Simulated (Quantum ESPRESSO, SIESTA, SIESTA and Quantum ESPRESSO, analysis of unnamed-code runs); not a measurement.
**LiF (Fm-3m):V_Li, a ladder of methods on one cell (SIESTA and Quantum ESPRESSO)**

We place the charge-transition levels of V_Li in LiF (Fm-3m) with atom-centred orbitals, then repeat the energies at other levels of method to see what holds. Model: a cell of 54 host atoms with 1 Li taken out.

Calculated with SIESTA and Quantum ESPRESSO; SIESTA numerical-orbital DFT, PBEsol, DZP basis, PseudoDojo 0.4.1 potentials converted to PSML; charged supercells in a uniform background, point-charge correction with alignment at far sites.

## Step 1: Set-up

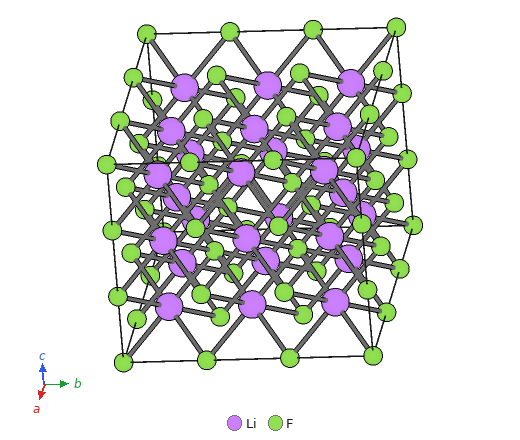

Start, viewed slightly off an axis; lithium purple, fluorine green. Bonds to atoms that aren't drawn are left out. Some periodic images of atoms are drawn too.

The cell holds 53 atoms: 26 Li and 27 F. Cell: a = 8.473 Å, b = 8.473 Å, c = 8.473 Å, α = 59.9°, β = 59.9°, γ = 59.9°. It derives from LiF (space group Fm-3m). Nearest the centre at fractional (0.667, 0.667, 0.333): F46 at 2.00 Å, F34 at 2.00 Å, F50 at 2.00 Å, F28 at 2.00 Å, F32 at 2.00 Å, F44 at 2.00 Å, Li35 at 2.82 Å, Li47 at 2.82 Å.

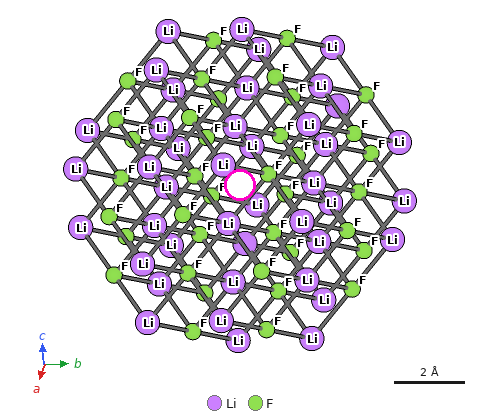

The atoms within 5 Å of the centre. A ring marks the centre wherever it is empty.

As a file:

```xyz
53
Lattice="0.0054 5.9910 5.9910 5.9910 0.0054 5.9910 5.9910 5.9910 0.0054" Properties=species:S:1:pos:R:3 pbc="T T T"
Li    0.0000    0.0000    0.0000
F     1.9979    1.9979    1.9979
Li    1.9970    1.9970    0.0018
F     3.9949    3.9949    1.9997
Li    3.9940    3.9940    0.0036
F     5.9919    5.9919    2.0015
Li    1.9970    0.0018    1.9970
F     3.9949    1.9997    3.9949
Li    3.9940    1.9988    1.9988
F     5.9919    3.9967    3.9967
Li    5.9910    3.9958    2.0006
F     7.9889    5.9937    3.9985
Li    3.9940    0.0036    3.9940
F     5.9919    2.0015    5.9919
Li    5.9910    2.0006    3.9958
F     7.9889    3.9985    5.9937
Li    7.9880    3.9976    3.9976
F     9.9859    5.9955    5.9955
Li    0.0018    1.9970    1.9970
F     1.9997    3.9949    3.9949
Li    1.9988    3.9940    1.9988
F     3.9967    5.9919    3.9967
Li    3.9958    5.9910    2.0006
F     5.9937    7.9889    3.9985
Li    1.9988    1.9988    3.9940
F     3.9967    3.9967    5.9919
Li    3.9958    3.9958    3.9958
F     5.9937    5.9937    5.9937
Li    5.9928    5.9928    3.9976
F     7.9907    7.9907    5.9955
Li    3.9958    2.0006    5.9910
F     5.9937    3.9985    7.9889
Li    5.9928    3.9976    5.9928
F     7.9907    5.9955    7.9907
Li    7.9898    5.9946    5.9946
F     9.9877    7.9925    7.9925
Li    0.0036    3.9940    3.9940
F     2.0015    5.9919    5.9919
Li    2.0006    5.9910    3.9958
F     3.9985    7.9889    5.9937
Li    3.9976    7.9880    3.9976
F     5.9955    9.9859    5.9955
Li    2.0006    3.9958    5.9910
F     3.9985    5.9937    7.9889
Li    3.9976    5.9928    5.9928
F     5.9955    7.9907    7.9907
Li    5.9946    7.9898    5.9946
F     7.9925    9.9877    7.9925
Li    3.9976    3.9976    7.9880
F     5.9955    5.9955    9.9859
F     7.9925    7.9925    9.9877
Li    7.9916    7.9916    7.9916
F     9.9895    9.9895    9.9895
```

The host's dielectric constants go in as inputs: 2.08 for the electrons alone, 9.41 with the ions, from a response run on this crystal (DFPT, PBEsol, Quantum ESPRESSO) at that run's own cell.

The cell's shortest repeat is 8.5 Å.

The primitive cell was relaxed at this level beforehand, to 15.91 Å³.

The defect-free supercell was relaxed beforehand, from displaced atoms: they ended at most 0.01 Å from the sites they started about, so the symmetric structure holds.

## Step 2: Band edges

Levels are counted from the valence top, which comes from the unit cell, dense mesh; the energy of the host comes from the defect-free supercell at the defects' own k-points, so that the host's part of the sampling error cancels.

Input file host.fdf:

```
SystemName                      LiF
SystemLabel                     host
NumberOfSpecies                 2
NumberOfAtoms                   2
%block ChemicalSpeciesLabel
  1    3 Li
  2    9 F
%endblock ChemicalSpeciesLabel
LatticeConstant                 1.0 Ang
%block LatticeVectors
     0.001805000     1.996990000     1.996990000
     1.996990000     0.001805000     1.996990000
     1.996990000     1.996990000     0.001805000
%endblock LatticeVectors
AtomicCoordinatesFormat         Fractional
%block AtomicCoordinatesAndAtomicSpecies
     0.000000000     0.000000000     0.000000000  1
     0.499999625     0.499999625     0.499999625  2
%endblock AtomicCoordinatesAndAtomicSpecies
%block kgrid.MonkhorstPack
   14   0   0  0.00
    0  14   0  0.00
    0   0  14  0.00
%endblock kgrid.MonkhorstPack
XC.Functional                   GGA
XC.Authors                      PBEsol
PAO.BasisSize                   DZP
PAO.EnergyShift                 0.005 Ry
Mesh.Cutoff                     300 Ry
%block PAO.PolarizationScheme
  Li non-perturbative
%endblock PAO.PolarizationScheme
OccupationFunction              FD
ElectronicTemperature           0.01 eV
MaxSCFIterations                150
SCF.MustConverge                true
SCF.Mixer.Method                Pulay
SCF.Mixer.Weight                0.2
SCF.Mixer.History               10
SCF.DM.Tolerance                1.0e-4
SCF.H.Tolerance                 1.0e-3 eV
WriteForces                     true
Charge.Mulliken                 end
```

The run is started by

```sh
$ OMP_NUM_THREADS=1 siesta host.fdf > host.out
```

The log of the run:

```text
Version         : 5.4.2

                           ***********************
                           *  WELCOME TO SIESTA  *
                           ***********************

[...]
reinit: Reading from file host.fdf

reinit: -----------------------------------------------------------------------
reinit: System Name: LiF
reinit: -----------------------------------------------------------------------
reinit: System Label: host
reinit: -----------------------------------------------------------------------

initatom: Reading input for the pseudopotentials and atomic orbitals ----------
Species number:   1 Atomic number:    3 Label: Li
Species number:   2 Atomic number:    9 Label: F

[... pseudopotential checks and orbital generation ...]

prinput: Basis input

PAO.BasisType split

%block ChemicalSpeciesLabel
    1    3 Li                      # Species index, atomic number, species label
    2    9 F                       # Species index, atomic number, species label
%endblock ChemicalSpeciesLabel

%block PAO.Basis                 # Define Basis set
# WARNING: This information might be incomplete!
[...]
(Free)E + p*V (eV/cell)     -866.3147
Target enthalpy (eV/cell)     -866.3045
[...]
siesta: Final energy (eV):
siesta:  Band Struct. =    -266.793544
siesta:       Kinetic =     585.898473
siesta:       Hartree =     222.394365
siesta:         Exch. =    -181.825111
siesta:         Corr. =     -12.380846
siesta:   Exch.-corr. =    -194.205957
siesta:  Ion-electron =   -1069.731995
siesta:       Ion-ion =    -410.659384
siesta:         Total =    -866.304498
siesta:         Fermi =     -10.002826
[...]
siesta: Stress tensor (static) (eV/Ang**3):
siesta:     0.000638    0.000244    0.000244
siesta:     0.000244    0.000638    0.000244
siesta:     0.000244    0.000244    0.000638
[...]
siesta: Cell volume =         15.906274 Ang**3
[...]
siesta: Pressure (static):
siesta:                Solid            Molecule  Units
siesta:          -0.00000695         -0.00000696  Ry/Bohr**3
siesta:          -0.00063831         -0.00063875  eV/Ang**3
siesta:          -1.02268603         -1.02339718  kBar
[...]
mulliken: Qtot =       10.000

Mulliken Atomic Populations:
Atom #   charge [q] valence [e]  Species
     1     0.505882    2.494118  Li
     2    -0.505882    7.505882  F
 Total    -0.000000

Job completed
```

Elapsed: 30 s, on 1 MPI rank of Arm Neoverse V2, shared host; peak memory 0.21 GiB.

The gap at this level is 9.10 eV.

Test of the sampling: at one point at (¼, ¼, ¼) the host's energy lies under 1 meV an atom above its value on the primitive cell's dense mesh, close enough for the relaxations.

(Continued in part 2 of 6.)

[Logs are printed without paths, hosts, clocks, repeated set-up lines and the standing remarks that a program may print on its own settings, such as how far it seeks lower states.]

[Hosts, paths, dates, database ids (printed as entryN), source tags and the programs' standing remarks are cut or masked in the printed files.]

[For some hosts the program warned that the k-mesh of the response run may be too coarse for force constants and the static dielectric constant; such warnings are not shown here.]

[Charge tables in the logs are Mulliken or Hirshfeld populations, whose sizes and signs can differ; where basis functions stand at a vacancy, SIESTA counts their charge against the missing atom's valence.]

[In relaxation paths of CP2K, step 0 can be the structure after the first move, since the trajectory file begins there, and the last row can be the final structure solved once more.]

[This study's Quantum ESPRESSO runs used version 7.5.]
